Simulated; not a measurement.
# C₂HSi+ (triplet): one geometry, many settings

Aim: run C₂HSi+ (triplet) at one geometry under a spread of methods and options, and see what each costs and gives.

Program: an electronic-structure code, Gaussian basis. Level of theory: the settings change from run to run. These are calculated values, not measurements.

23 further runs of the same task are left out: 8 that didn't finish, 15 set aside as unsound or not needed. Runs told in other sessions of the task aren't counted.

## 1. The geometry

The geometry is a PBE0/def2-TZVP stationary point (not a proven minimum) of the parent state, kept for this charge and spin.

4 atoms, charge 1, spin multiplicity 3.

Atoms are counted from 1 here; the program's logs count them from 0.

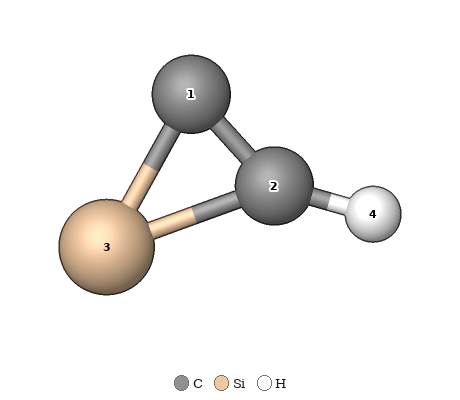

The geometry (carbon grey, silicon light orange, hydrogen white); atoms are numbered from 1 in the order of the file.

## 2. CCSD on UHF/def2-mTZVP

Contents of in.yaml:

```yaml
crystal:
  periodic: [false, false, false]
  atoms:
    - {symbol: C, position_ang: [0.000000, -0.816970, 0.768839]}
    - {symbol: C, position_ang: [0.000000, 0.461908, 1.020060]}
    - {symbol: Si, position_ang: [0.000000, 0.106896, -0.828106]}
    - {symbol: H, position_ang: [0.000000, 1.252374, 1.757882]}
basis:
  gaussian: {orbitals: def2-mTZVP}
total_charge: 1
magnetization: {spin_polarized: true, initial_magnetization: 2}
correlation: {method: ccsd, electrons: valence}
```

Launch:

```bash
$ dft run in.yaml --threads 1 --pin off --events-out ev --progress --plain --max-ram 2393MiB
```

Standard output (excerpt; [...] marks lines left out):

```text
Functional definition: HF
  name "HF"
  cite "Fock, Z. Phys. 61, 126 (1930) doi:10.1007/BF01340294"
  parent pbe
[...]
566 factors; integrals over basis functions are off by at most 1.1e-3 eV
[...]
mean field -9926.62599156 eV, -364.7967766810 hartree, gradient 8.7e-6 eV, S^2 2.055963; 10 other end points of the search recorded, 0 dependent functions left out
determinant -9926.62599156 eV, -364.7967766810 hartree, with singles and doubles -9935.22171909 eV, -365.1126638412 hartree
determinant -9925.64050027 eV, -364.7605605442 hartree, with singles and doubles -9933.63657323 eV, -365.0544108055 hartree
determinant -9925.31864074 eV, -364.7487324246 hartree, with singles and doubles -9933.68337861 eV, -365.0561308715 hartree
determinant -9923.13934509 eV, -364.6686447867 hartree, with singles and doubles -9930.65478559 eV, -364.9448321307 hartree
7 core orbitals not correlated: weight in the atoms' cores, before any rotation towards them, 1.000 or more for the frozen orbitals, at most 0.000 for the correlated occupied ones
reference -9926.62599156 eV, -364.7967766810 hartree; 7, 5 occupied and 49, 51 virtual orbitals, 566 factors
second order -8.00826760 eV of doubles, -0.00000000 eV of singles
cycle   1  -8.57114387 eV  change   -2.0e-1 eV  update   1.9e-2
[...]
cycle  11  -8.59987969 eV  change    1.9e-6 eV  update   1.3e-5
Total energy: -9935.22587125 eV, -365.1128164305 hartree
```

Wall time 10 s (1 thread of Arm Neoverse V1, shared host).

From the report: ⟨S²⟩ of the determinant 2.056 (pure triplet: 2.00); correlation -8.5999 eV; T1 0.040; largest double amplitude 0.08.

## 3. MP2 on UHF/6-31G*

Edit in.yaml of step 2 so:

```diff
@@ -8,5 +8,6 @@
 basis:
-  gaussian: {orbitals: def2-mTZVP}
+  gaussian: {orbitals: "6-31G*"}
 total_charge: 1
 magnetization: {spin_polarized: true, initial_magnetization: 2}
-correlation: {method: ccsd, electrons: valence}
+correlation: {method: mp2, electrons: valence}
+output: {forces: true}
```

Launched as before.

Standard output (excerpt; [...] marks lines left out):

```text
Functional definition: HF
  name "HF"
  cite "Fock, Z. Phys. 61, 126 (1930) doi:10.1007/BF01340294"
  parent pbe
[...]
484 factors; integrals over basis functions are off by at most 1.3e-3 eV
[...]
mean field -9925.69367058 eV, -364.7625145171 hartree, gradient 4.8e-6 eV, S^2 2.053281; 8 other end points of the search recorded, 0 dependent functions left out
7 core orbitals not correlated: weight in the atoms' cores, before any rotation towards them, 1.000 or more for the frozen orbitals, at most 0.000 for the correlated occupied ones
reference -9925.69367058 eV, -364.7625145171 hartree; 7, 5 occupied and 37, 39 virtual orbitals, 484 factors
second order -7.79453661 eV of doubles, -0.00000000 eV of singles
[...]
Total energy: -9933.48820719 eV, -365.0489584541 hartree
Atom 0 at     0.000000    -0.816970     0.768839 Å, force     0.000000    -2.887348    -1.115602 eV/Å
Atom 1 at     0.000000     0.461908     1.020060 Å, force    -0.000000     3.162860    -0.781421 eV/Å
Atom 2 at     0.000000     0.106896    -0.828106 Å, force     0.000000    -0.266201     1.497866 eV/Å
Atom 3 at     0.000000     1.252374     1.757882 Å, force     0.000000    -0.009311     0.399157 eV/Å
Dipole moment:     0.000000     0.436942    -0.369089 e Å
```

It took 1.8 s on 1 thread of Arm Neoverse V1, shared host.

From the report: ⟨S²⟩ of the determinant 2.053 (pure triplet: 2.00).

## 4. HF (UHF)/STO-3G

Edit in.yaml of step 3 so:

```diff
@@ -8,6 +8,7 @@
 basis:
-  gaussian: {orbitals: "6-31G*"}
+  gaussian: {orbitals: STO-3G}
 total_charge: 1
 magnetization: {spin_polarized: true, initial_magnetization: 2}
-correlation: {method: mp2, electrons: valence}
-output: {forces: true}
+hamiltonian: {xc: hf, pseudopotentials: {relativity: none}}
+accuracy: high
+output: {orbitals: {seedname: orbitals}}
```

Launched as before.

Standard output:

```text
Functional definition: HF
  name "HF"
  cite "Fock, Z. Phys. 61, 126 (1930) doi:10.1007/BF01340294"
  parent pbe
  exchange = exact_x
  correlation = 0
367 factors; integrals over basis functions are off by at most 1.9e-8 eV
mean field evaluation 1: about -9807.8315 eV, gradient 1.8e1 eV
mean field evaluation 2: about -9807.8683 eV, gradient 1.8e1 eV
mean field evaluation 4: about -9811.2872 eV, gradient 2.4e0 eV
mean field evaluation 8: about -9811.5823 eV, gradient 4.6e-1 eV
mean field evaluation 16: about -9811.6398 eV, gradient 3.3e-2 eV
mean field evaluation 32: about -9811.6046 eV, gradient 2.6e-1 eV
mean field evaluation 64: about -9811.2531 eV, gradient 1.4e0 eV
mean field evaluation 96: about -9810.5044 eV, gradient 1.9e0 eV
mean field evaluation 128: about -9811.6183 eV, gradient 6.6e-2 eV
mean field -9811.63983254 eV, -360.5711132774 hartree, gradient 2.5e-8 eV, S^2 2.229170; 1 other end points of the search recorded, 0 dependent functions left out
reference -9811.63983254 eV, -360.5711132774 hartree; 14, 12 occupied and 6, 8 virtual orbitals, 367 factors
Total energy: -9811.63983254 eV, -360.5711132774 hartree
```

Run time: 0.24 s. Hardware: 1 thread of Arm Neoverse V1, shared host.

From the report: ⟨S²⟩ of the determinant 2.229 (pure triplet: 2.00).

## 5. HF (ROHF)/def2-SVP

Edit in.yaml of step 4 so:

```diff
@@ -8,7 +8,6 @@
 basis:
-  gaussian: {orbitals: STO-3G}
+  gaussian: {orbitals: def2-SVP}
 total_charge: 1
-magnetization: {spin_polarized: true, initial_magnetization: 2}
-hamiltonian: {xc: hf, pseudopotentials: {relativity: none}}
-accuracy: high
+magnetization: {spin_polarized: false, initial_magnetization: 2}
+hamiltonian: {xc: hf}
 output: {orbitals: {seedname: orbitals}}
```

The command is unchanged.

Standard output:

```text
Functional definition: HF
  name "HF"
  cite "Fock, Z. Phys. 61, 126 (1930) doi:10.1007/BF01340294"
  parent pbe
  exchange = exact_x
  correlation = 0
509 factors; integrals over basis functions are off by at most 1.2e-3 eV
mean field evaluation 1: about -9915.9110 eV, gradient 3.6e1 eV
mean field evaluation 2: about -9915.9162 eV, gradient 3.6e1 eV
mean field evaluation 4: about -9921.2983 eV, gradient 4.9e0 eV
mean field evaluation 8: about -9921.5892 eV, gradient 3.4e-1 eV
mean field evaluation 16: about -9914.9917 eV, gradient 2.5e1 eV
mean field evaluation 32: about -9913.0513 eV, gradient 3.1e1 eV
mean field evaluation 64: about -9920.5710 eV, gradient 7.9e-1 eV
mean field evaluation 96: about -9921.5890 eV, gradient 3.4e-1 eV
mean field -9921.59350292 eV, -364.6118361347 hartree, gradient 2.6e-5 eV, S^2 2.000000; 2 other end points of the search recorded, 0 dependent functions left out
reference -9921.59350292 eV, -364.6118361347 hartree; 14, 12 occupied and 37, 39 virtual orbitals, 509 factors
Total energy: -9921.59350292 eV, -364.6118361347 hartree
```

Run time: 0.78 s. Hardware: 1 thread of Arm Neoverse V1, shared host.

## 6. HF (ROHF)/cc-pVDZ

Edit in.yaml of step 5 so:

```diff
@@ -8,3 +8,3 @@
 basis:
-  gaussian: {orbitals: def2-SVP}
+  gaussian: {orbitals: cc-pVDZ, point_charges: [{charge: -0.50, position_ang: [4.637, 0.553, -0.524]}]}
 total_charge: 1
@@ -12,2 +12,2 @@
 hamiltonian: {xc: hf}
-output: {orbitals: {seedname: orbitals}}
+output: {forces: true, orbitals: {seedname: orbitals}}
```

The command is unchanged.

Standard output (excerpt; [...] marks lines left out):

```text
Functional definition: HF
  name "HF"
  cite "Fock, Z. Phys. 61, 126 (1930) doi:10.1007/BF01340294"
  parent pbe
[...]
493 factors; integrals over basis functions are off by at most 1.1e-3 eV
[...]
mean field -9927.52991656 eV, -364.8299953121 hartree, gradient 3.3e-5 eV, S^2 2.000000; 1 other end points of the search recorded, 0 dependent functions left out
[...]
reference -9927.52991656 eV, -364.8299953121 hartree; 14, 12 occupied and 37, 39 virtual orbitals, 493 factors
Total energy: -9927.52991656 eV, -364.8299953121 hartree
Atom 0 at     0.000000    -0.816970     0.768839 Å, force    -0.017656    -1.554852    -1.603291 eV/Å
Atom 1 at     0.000000     0.461908     1.020060 Å, force    -0.062811     2.236990    -1.103371 eV/Å
Atom 2 at     0.000000     0.106896    -0.828106 Å, force     0.341289    -0.525542     2.546620 eV/Å
Atom 3 at     0.000000     1.252374     1.757882 Å, force     0.064777    -0.139983     0.176385 eV/Å
Dipole moment:     0.073255     0.414956    -0.534634 e Å
```

Run time: 0.84 s. Hardware: 1 thread of Arm Neoverse V1, shared host.

## 7. BCCD(T) on UHF/cc-pVDZ

Contents of in.yaml:

```yaml
crystal:
  periodic: [false, false, false]
  atoms:
    - {symbol: C, position_ang: [0.000000, -0.816970, 0.768839]}
    - {symbol: C, position_ang: [0.000000, 0.461908, 1.020060]}
    - {symbol: Si, position_ang: [0.000000, 0.106896, -0.828106]}
    - {symbol: H, position_ang: [0.000000, 1.252374, 1.757882]}
basis:
  gaussian: {orbitals: cc-pVDZ}
total_charge: 1
magnetization: {spin_polarized: true, initial_magnetization: 2}
correlation: {method: bccd_t, electrons: outside_noble_gas, diis_vectors: 12}
accuracy: high
scf: {omitted_lower_state_checks: [cluster_reference]}
```

Same command.

Standard output (excerpt; [...] marks lines left out):

```text
Functional definition: HF
  name "HF"
  cite "Fock, Z. Phys. 61, 126 (1930) doi:10.1007/BF01340294"
  parent pbe
[...]
1111 factors; integrals over basis functions are off by at most 3.5e-9 eV
[...]
mean field -9926.26132817 eV, -364.7833755487 hartree, gradient 3.3e-8 eV, S^2 2.049613; 8 other end points of the search recorded, 0 dependent functions left out
7 core orbitals not correlated: weight in the atoms' cores, before any rotation towards them, 1.000 or more for the frozen orbitals, at most 0.000 for the correlated occupied ones
reference -9926.26132817 eV, -364.7833755487 hartree; 7, 5 occupied and 37, 39 virtual orbitals, 1111 factors
second order -7.82192263 eV of doubles, -0.00000000 eV of singles
cycle   1  -8.03607588 eV  change   -2.1e-1 eV  update   9.6e-2
[...]
cycle  32  -8.44757322 eV  change  -3.0e-10 eV  update  6.0e-10
perturbative correction -0.53419591 eV, -0.0196313378 hartree
Total energy: -9935.24309730 eV, -365.1134494762 hartree
Checks for a lower state left out: cluster_reference
```

Wall time 7 s (1 thread of Arm Neoverse V1, shared host); peak memory 0.26 GiB.

From the report: ⟨S²⟩ of the determinant 2.050 (pure triplet: 2.00); correlation -8.9818 eV; largest double amplitude 0.09.

## 8. BCCD on UHF/cc-pVDZ

Edit in.yaml of step 7 so:

```diff
@@ -11,4 +11,2 @@
 magnetization: {spin_polarized: true, initial_magnetization: 2}
-correlation: {method: bccd_t, electrons: outside_noble_gas, diis_vectors: 12}
-accuracy: high
-scf: {omitted_lower_state_checks: [cluster_reference]}
+correlation: {method: bccd, electrons: outside_noble_gas, diis_vectors: 12}
```

Launched as before.

Standard output (excerpt; [...] marks lines left out):

```text
Functional definition: HF
  name "HF"
  cite "Fock, Z. Phys. 61, 126 (1930) doi:10.1007/BF01340294"
  parent pbe
[...]
493 factors; integrals over basis functions are off by at most 1.1e-3 eV
[...]
mean field -9926.26126503 eV, -364.7833732282 hartree, gradient 3.3e-6 eV, S^2 2.049614; 9 other end points of the search recorded, 0 dependent functions left out
determinant -9926.26126503 eV, -364.7833732282 hartree, with singles and doubles -9934.72562989 eV, -365.0944328996 hartree
determinant -9925.17239904 eV, -364.7433581411 hartree, with singles and doubles -9933.04809621 eV, -365.0327846741 hartree
determinant -9924.94497212 eV, -364.7350003562 hartree, with singles and doubles -9933.17988428 eV, -365.0376277962 hartree
7 core orbitals not correlated: weight in the atoms' cores, before any rotation towards them, 1.000 or more for the frozen orbitals, at most 0.000 for the correlated occupied ones
reference -9926.26126503 eV, -364.7833732282 hartree; 7, 5 occupied and 37, 39 virtual orbitals, 493 factors
second order -7.82190064 eV of doubles, -0.00000000 eV of singles
cycle   1  -8.43373504 eV  change    3.1e-2 eV  update   1.6e-2
[...]
cycle  13  -8.44757229 eV  change    6.3e-6 eV  update   6.7e-6
Total energy: -9934.70883731 eV, -365.0938157838 hartree
```

It took 7.5 s on 1 thread of Arm Neoverse V1, shared host.

From the report: ⟨S²⟩ of the determinant 2.050 (pure triplet: 2.00); correlation -8.4476 eV; largest double amplitude 0.09.

## 9. CISDT/STO-3G

Edit in.yaml of step 8 so:

```diff
@@ -8,5 +8,5 @@
 basis:
-  gaussian: {orbitals: cc-pVDZ}
+  gaussian: {orbitals: STO-3G}
 total_charge: 1
-magnetization: {spin_polarized: true, initial_magnetization: 2}
-correlation: {method: bccd, electrons: outside_noble_gas, diis_vectors: 12}
+magnetization: {spin_polarized: false, initial_magnetization: 2}
+correlation: {active_space: {ras: {orbitals: [5, 2, 6], electrons: 12, max_holes: 3, max_particles: 3}, fixed_orbitals: true}}
```

Launched as before.

Standard output:

```text
Functional definition: HF
  name "HF"
  cite "Fock, Z. Phys. 61, 126 (1930) doi:10.1007/BF01340294"
  parent pbe
  exchange = exact_x
  correlation = 0
242 factors; integrals over basis functions are off by at most 4.7e-5 eV
mean field evaluation 1: about -9807.9608 eV, gradient 2.1e1 eV
mean field evaluation 2: about -9807.9961 eV, gradient 2.1e1 eV
mean field evaluation 4: about -9811.1404 eV, gradient 2.0e0 eV
mean field evaluation 8: about -9811.3433 eV, gradient 9.9e-2 eV
mean field evaluation 16: about -9805.5469 eV, gradient 7.8e0 eV
mean field evaluation 32: about -9809.6001 eV, gradient 2.3e-5 eV
mean field evaluation 64: about -9810.8964 eV, gradient 5.6e0 eV
mean field evaluation 96: about -9810.5508 eV, gradient 5.1e-2 eV
mean field evaluation 128: about -9811.3419 eV, gradient 2.2e-6 eV
mean field -9811.34189675 eV, -360.5601643392 hartree, gradient 2.2e-6 eV, S^2 2.000000; 13 other end points of the search recorded, 0 dependent functions left out
reference -9811.34189675 eV, -360.5601643392 hartree; 14, 12 occupied and 6, 8 virtual orbitals, 242 factors
state -9816.49000972 eV, -360.7493540011 hartree
Total energy: -9816.49000972 eV, -360.7493540011 hartree
```

It took 1.1 s on 1 thread of Arm Neoverse V1, shared host.

From the report: 42,431 determinants.

## 10. NEVPT4(SD)(6,5)/6-31G

Edit in.yaml of step 9 so:

```diff
@@ -8,5 +8,5 @@
 basis:
-  gaussian: {orbitals: STO-3G}
+  gaussian: {orbitals: 6-31G}
 total_charge: 1
 magnetization: {spin_polarized: false, initial_magnetization: 2}
-correlation: {active_space: {ras: {orbitals: [5, 2, 6], electrons: 12, max_holes: 3, max_particles: 3}, fixed_orbitals: true}}
+correlation: {method: fic_nevpt4_sd, electrons: outside_noble_gas, active_space: {window: {electrons: 6, orbitals: 5}}}
```

The command is unchanged.

Standard output (excerpt; [...] marks lines left out):

```text
Functional definition: HF
  name "HF"
  cite "Fock, Z. Phys. 61, 126 (1930) doi:10.1007/BF01340294"
  parent pbe
[...]
426 factors; integrals over basis functions are off by at most 2.4e-4 eV
[...]
mean field -9923.55431274 eV, -364.6838945663 hartree, gradient 1.5e-6 eV, S^2 2.000000; 11 other end points of the search recorded, 0 dependent functions left out
reference -9923.55431274 eV, -364.6838945663 hartree; 14, 12 occupied and 19, 21 virtual orbitals, 426 factors
state -9924.49611642 eV, -364.7185052134 hartree
state -9924.49611642 eV, -364.7185052134 hartree; corrected -9929.86493335 eV, -364.9158055965 hartree
Total energy: -9929.86493335 eV, -364.9158055965 hartree
```

It took 1.7 s on 1 thread of Arm Neoverse V1, shared host.

From the report: 52 determinants; active occupations 1.98, 1.93, 1.01, 1.00, 0.08.

## 11. All runs side by side

```csv
level,correlated,functions,energy (eV),time
CCSD on UHF/def2-mTZVP,valence,63,-9935.2259,10 s
MP2 on UHF/6-31G*,valence,51,-9933.4882,1.8 s
HF (UHF)/STO-3G,,20,-9811.6398,0.24 s
HF (ROHF)/def2-SVP,,51,-9921.5935,0.78 s
HF (ROHF)/cc-pVDZ (beside a point charge),,51,-9927.5299,0.84 s
BCCD(T) on UHF/cc-pVDZ,outside noble gas,51,-9935.2431,7 s
BCCD on UHF/cc-pVDZ,outside noble gas,51,-9934.7088,7.5 s
CISDT/STO-3G,outside noble gas,20,-9816.4900,1.1 s
"NEVPT4(SD)(6,5)/6-31G",outside noble gas,33,-9929.8649,1.7 s
```

## 12. Results

| quantity | value |
| --- | --- |
| runs | 9 |
| quickest | HF (UHF)/STO-3G, 0.24 s |
| slowest | CCSD on UHF/def2-mTZVP, 10 s |

In words: Total energies in different bases, with other cores or another treatment of relativity can't be set against each other. CCSD on UHF/def2-mTZVP took 42 times as long as HF (UHF)/STO-3G; the jobs differ in more than the method.
